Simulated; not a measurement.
# Mg2Ge (Fm-3m): from the cell to its phonons

The cell of Mg2Ge (Fm-3m) is at rest. What are its phonons? After the zone centre comes a 4×4×4 q mesh on a 12×12×12 k mesh.

Program: an electronic-structure code. Level of theory: DFT PBEsol, scalar-relativistic, plane waves, PAW; PAW set soft_1. Results are calculated unless marked as measured.

The database entry behind the starting cell differs from later determinations by our own check (0.1 to 0.3 % short, probably kX units), so it need not match the best structure at ambient conditions.

## (1) Set-up

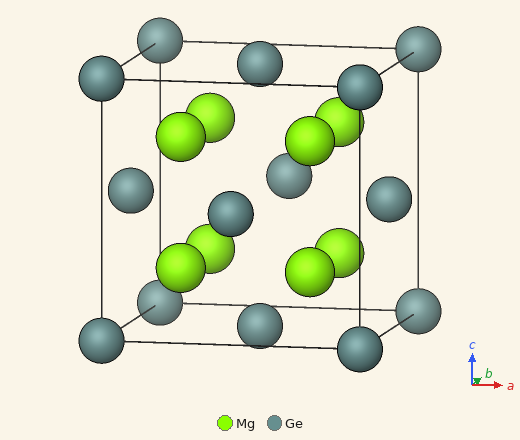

Start, viewed slightly off an axis; magnesium green, germanium teal. This picture shows the conventional cell, with its axes. Some periodic images of atoms are drawn too.

As a file:

```cif
data_structure
_symmetry_space_group_name_H-M 'P 1'
_symmetry_Int_Tables_number 1
_cell_length_a 4.5000
_cell_length_b 4.5000
_cell_length_c 4.5000
_cell_angle_alpha 60.000
_cell_angle_beta 60.000
_cell_angle_gamma 60.000
_cell_volume 64.43
loop_
_atom_site_label
_atom_site_type_symbol
_atom_site_fract_x
_atom_site_fract_y
_atom_site_fract_z
_atom_site_occupancy
Mg1 Mg 0.25000 0.25000 0.25000 1
Mg2 Mg 0.75000 0.75000 0.75000 1
Ge3 Ge 0.00000 0.00000 0.00000 1
```

## (2) Modes at Γ

The cell comes from relaxations at this level that are not shown. The zone centre comes first: it holds the modes that light can see, as far as symmetry allows. No field response is asked.

Contents of input.yaml:

```yaml
crystal:
  lattice:
    - [0.0, 3.1819484349, 3.1819484349]
    - [3.1819484349, 0.0, 3.1819484349]
    - [3.1819484349, 3.1819484349, 0.0]
  atoms:
    - { symbol: Mg, position: [0.25, 0.25, 0.25] }
    - { symbol: Mg, position: [0.75, 0.75, 0.75] }
    - { symbol: Ge, position: [0.0, 0.0, 0.0] }
kpoints:
  mp_grid: { grid: [12, 12, 12] }
hamiltonian:
  xc: pbesol
  pseudopotentials: { kind: paw, paw: { folder: soft_1 }, xc_functional: pbe }
scf:
  occupations: { method: gaussian, width: 0.01 }
output:
  eigenvalues: true
phonons:
  method: dfpt
```

Run with:

```console
$ dft run input.yaml --threads 4 --pin off --max-ram 10240MiB --backend cpu --events-out ev --progress --plain --runs-dir out
```

Numbers of over 12 decimals in the logs are rounded to 6 here.

The program printed:

```text
zone centre: on kpoints.mp_grid the ground state, and the responses unless they are solved on pairs of k-points, stand on 163 of the mesh's 1728 k-points, reduced under 8 symmetry operations, with k and −k counted as one. Each operation leaves every solved displacement unchanged or reverses it
Engine: dft, aarch64-unknown-linux-gnu
Pseudopotentials: kind: paw
Pseudopotential: Mg, paw, valence charge 10, recommended cutoff 420 eV (normal), soft_1/Mg.paw
Pseudopotential: Ge, paw, valence charge 14, recommended cutoff 420 eV (normal), soft_1/Ge.paw
Functional definition: PBEsol
  exchange = pbesol_x
  correlation = pbesol_c
Crystal: 3 atoms, lattice volume = 64.433 Å³
Basis set: ecut = 420 eV, 1243 PW (Γ), exchange–correlation on 64×64×64 points (8 copies of the dense FFT grid, shifted against one another)
Bands: 21, of which v1, the nominal top of the filled ones, is band 17 counted from 1 (16 counted from 0)
Symmetry: 48 space group operations
k-points: 163 of 1728 (irreducible under 8 space group operations, time reversal used)
Non-local potential: Mg, projectors of the file, l = 0: 3, l = 1: 2, l = 2: 1
Non-local potential: Ge, projectors of the file, l = 0: 2, l = 1: 2, l = 2: 3, l = 3: 1
PAW form: soft (Blöchl's): semilocal exchange-correlation on the pseudo side does not see the compensation charge
PAW frozen core: Mg, regenerated for the run's functional, and the local potential with it (the file was generated under x = pbe(κ = 0.804, μ = 0.219515), c = pbe(β = 0.066725))
PAW frozen core: Ge, regenerated for the run's functional, and the local potential with it (the file was generated under x = pbe(κ = 0.804, μ = 0.219515), c = pbe(β = 0.066725))
PAW one-centre angular grid: Mg, 110 points (default); XC on 64 Gauss nodes
PAW one-centre angular grid: Ge, 590 points (default); XC on 64 Gauss nodes
Initial density: superposition of atomic densities (chi_scale 0.1, normalization cell, long waves kept (reshape's long-wave potential 0.00 eV rms))
Initial wavefunctions: pseudopotential atomic-orbital guess
Functional: x = pbesol(κ = 0.804, μ = 0.123457), c = pbesol(β = 0.046)
SCF iter   1: F=—  HF=-8078.548812 eV  |F-HF|=—  |Δ(HF+E_count)|=         —  Δρ=3.26e-2  dr2=5.54e-1  ethr=3.10e-3  ⟨swp⟩=6.1  Hψ=15463  notcnv=0
preconditioner: auto → none  [insulator: Δε(μ)=0.249 eV  Ē_g=7.544 eV  σ=0.010 eV  W_gap=1.00  n_scr=14 (ndim 8)  ℏωp=13.1 eV  f_vac=0.000  D(μ)=0.00/eV (n_scr^D=0)  ε∞_Penn≈4.0]
SCF iter   2: F=—  HF=-8078.453680 eV  |F-HF|=—  |Δ(HF+E_count)|=   9.51e-2  Δρ=1.33e-2  dr2=8.56e-2  ethr=1.63e-3  ⟨swp⟩=2.0  Hψ=6845  notcnv=0
SCF iter   3: F=—  HF=-8078.464515 eV  |F-HF|=—  |Δ(HF+E_count)|=   1.08e-2  Δρ=3.08e-3  dr2=5.19e-3  ethr=2.52e-4  ⟨swp⟩=2.0  Hψ=5542  notcnv=0
SCF iter   4: F=—  HF=-8078.463379 eV  |F-HF|=—  |Δ(HF+E_count)|=   1.14e-3  Δρ=1.35e-3  dr2=4.75e-4  ethr=1.53e-5  ⟨swp⟩=2.5  Hψ=5745  notcnv=0
SCF iter   5: F=—  HF=-8078.463705 eV  |F-HF|=—  |Δ(HF+E_count)|=   3.26e-4  Δρ=2.64e-4  dr2=4.32e-5  ethr=1.40e-6  ⟨swp⟩=2.0  Hψ=5538  notcnv=0
SCF iter   6: F=—  HF=-8078.463689 eV  |F-HF|=—  |Δ(HF+E_count)|=   1.55e-5  Δρ=1.20e-5  dr2=3.45e-8  ethr=1.27e-7  ⟨swp⟩=2.0  Hψ=4890  notcnv=0
SCF iter   7: F=—  HF=-8078.463689 eV  |F-HF|=—  |Δ(HF+E_count)|=   5.53e-7  Δρ=2.38e-6  dr2=1.11e-9  ethr=1.01e-10  ⟨swp⟩=2.0  Hψ=6194  notcnv=0
SCF iter   8: F=—  HF=-8078.463689 eV  |F-HF|=—  |Δ(HF+E_count)|=   1.02e-9  Δρ=1.60e-7  dr2=1.07e-11  ethr=3.26e-12  ⟨swp⟩=2.0  Hψ=4749  notcnv=0
SCF iter   9: F=-8078.463689 eV  HF=-8078.463689 eV  |F-HF|=0.00e0  |Δ(HF+E_count)|=  2.73e-12  Δρ=2.18e-8  dr2=1.07e-13  ethr=1.00e-12  ⟨swp⟩=5.2  Hψ=13894  notcnv=0
the search or the solves at the SCF's close seem to have found levels that the self-consistency loop had missed (the run counts 2). By its estimate they hold under 1e-12 electrons; where the run keeps them, the occupations were computed again with them
SCF 1 converged in 9 iterations: F = -8078.463689 eV  dr2 = 1.07e-13
  greatest PAW one-centre occupation: 1.000 electrons in one spin orbital (limit 2), on the Mg atom at site 1 (counted from 0), in its partial waves of l = 0
DFPT response loops at Γ: preconditioner auto → Resta (q_TF=auto, 2.453 Å⁻¹)  ε∞=27.0 (no band partly filled); β = 1.00, the filter's whole step (`scf.mixing.beta` (0.50) is not read by the response loops at its default; to damp them type it under 1.00, their step now; it binds the ground state too); Broyden in place of MSR1
SCF converged after 9 iterations
Free energy (F): -8078.463689 eV
Harris-Foulkes:  -8078.463689 eV  (|F-HF|=0.00e0)
Internal energy: -8078.463689 eV  (E = F + TS)
E sigma→0 (E₀):  -8078.463689 eV
Fermi energy:    6.899448 eV
--- Per-component energies (eV) ---
  E_band       = -849.873051
  E_kinetic    = 233.665667
  E_local      = -5694.014641  (includes V_loc(G=0)·N_el)
  E_nonlocal   = 610.535273
  E_hartree    = 2255.345863
  E_xc         = -124.033770
  E_vxc        = -133.843977  (∫ρ·V_xc dr)
  E_paw        = -2552.256151  (= ΣΔE_a)
  E_vpaw       = -376.906768  (= ΣTr[D̂ρ^β])
  E_aug_tail   = -0.000311  (compensation charges beyond the density's cutoff)
  E_ewald      = -2808.741283
  E_core_change = 1.035662  (= ΣΔE_core)
  E_smearing   = -0.000000  (= −TS)
  E_closure    = -0.000000  (closes the sum)
  Σ components = -8078.463689   (vs F -8078.463689, Δ=0.00e0)
--- Band table (eV; the first three rows and the last of 163) ---
  k-point 0: bands = [... 13 lower, -2.9327, 6.8582, 6.8582, 6.8582, 7.8925, 9.6980, 9.6980, 9.6980]
  k-point 1: bands = [... 13 lower, -2.8739, 6.0739, 6.7823, 6.7823, 8.3838, 9.8366, 9.8366, 9.8598]
  k-point 2: bands = [... 13 lower, -2.7023, 4.9296, 6.6061, 6.6061, 8.4873, 10.1046, 10.1046, 10.6333]
  k-point 162: bands = [... 13 lower, -1.1870, 3.1719, 3.1719, 4.1244, 9.5963, 10.5904, 10.6732, 10.6732]
--- Phonons (Γ-DFPT): 2 representative perturbations + reference, on 163 of 1728 k-points (Σ response iterations 6) ---
  k mesh reduced under 8 symmetry operations, with k and −k counted as one. Each operation leaves every solved displacement unchanged or reverses it
  ASR residual: 2.300e-5 → 0.000e0 eV/Å²; symmetrization residual: 4.904e-7 eV/Å²
  ASR residual per site (eV/Å²): 2.30e-5 2.30e-5 7.21e-7
  Γ frequencies (cm⁻¹): 0.00 0.00 0.00 215.80 215.80 215.80 255.43 255.43 255.43
  non-analytic LO–TO correction: not included (Born effective charges unavailable; polar crystals: no LO–TO splitting at Γ)
```

Elapsed: 15 s, on 4 threads of Arm Neoverse V2, shared host; peak memory 0.84 GiB.

Reading the cycles: dr2 is the Hartree energy of the density residual (eV), the measure of convergence; HF is the Harris–Foulkes estimate of the energy, which meets the free energy F at convergence.

Numbers from this step:

| Property | Result |
| --- | --- |
| gap on the k-mesh | 0.08256 eV |
| volume per atom | 21.48 Å³ |
| sum-rule residual before enforcement | 2.30e-5 eV/Å² |
| point group | m-3m |
| highest optical mode at the zone centre (no LO-TO term) | 255.4 cm⁻¹ |
| lowest optical zone-centre mode | 215.8 cm⁻¹ |

Without the LO-TO term. Patterns of degenerate modes are one choice out of their space. Modes at Γ, with each element's share of the kinetic energy:

```
mode  frequency (cm⁻¹)  symmetry  Mg %  Ge %
   1               0.0  acoustic    40    60
   2               0.0  acoustic    40    60
   3               0.0  acoustic    40    60
   4             215.8       T1u    60    40
   5             215.8       T1u    60    40
   6             215.8       T1u    60    40
   7             255.4       T2g   100     0
   8             255.4       T2g   100     0
   9             255.4       T2g   100     0
```

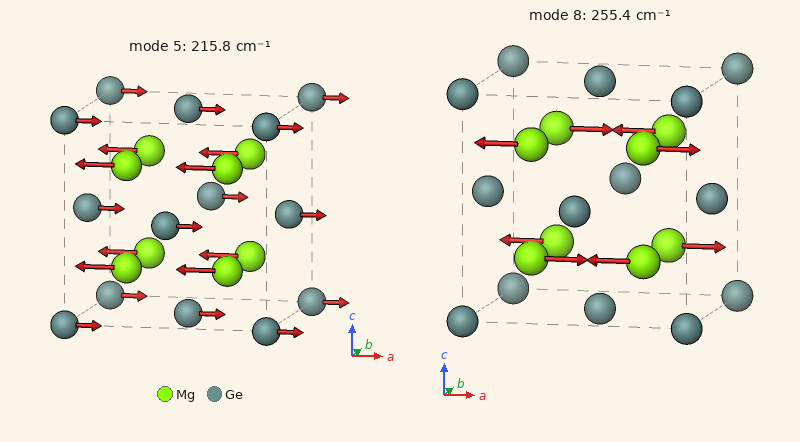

Displacement patterns of modes 5 and 8 at Γ; arrows are exaggerated. Some periodic images of atoms are drawn too.

Before it was imposed, the acoustic sum rule was missed by 2.3e-5 eV/Å². Small misses are needed for a sound result but don't prove that mesh and cutoff are converged. The lowest optical mode is real, 216 cm⁻¹.

[end of part 1 of 2]

[Logs are printed without paths, hosts, clocks, repeated set-up lines and the standing remarks that a program may print on its own settings, such as how far it seeks lower states.]

[Hosts, paths, dates, database ids (printed as entryN), source tags and the programs' standing remarks are cut or masked in the printed files.]
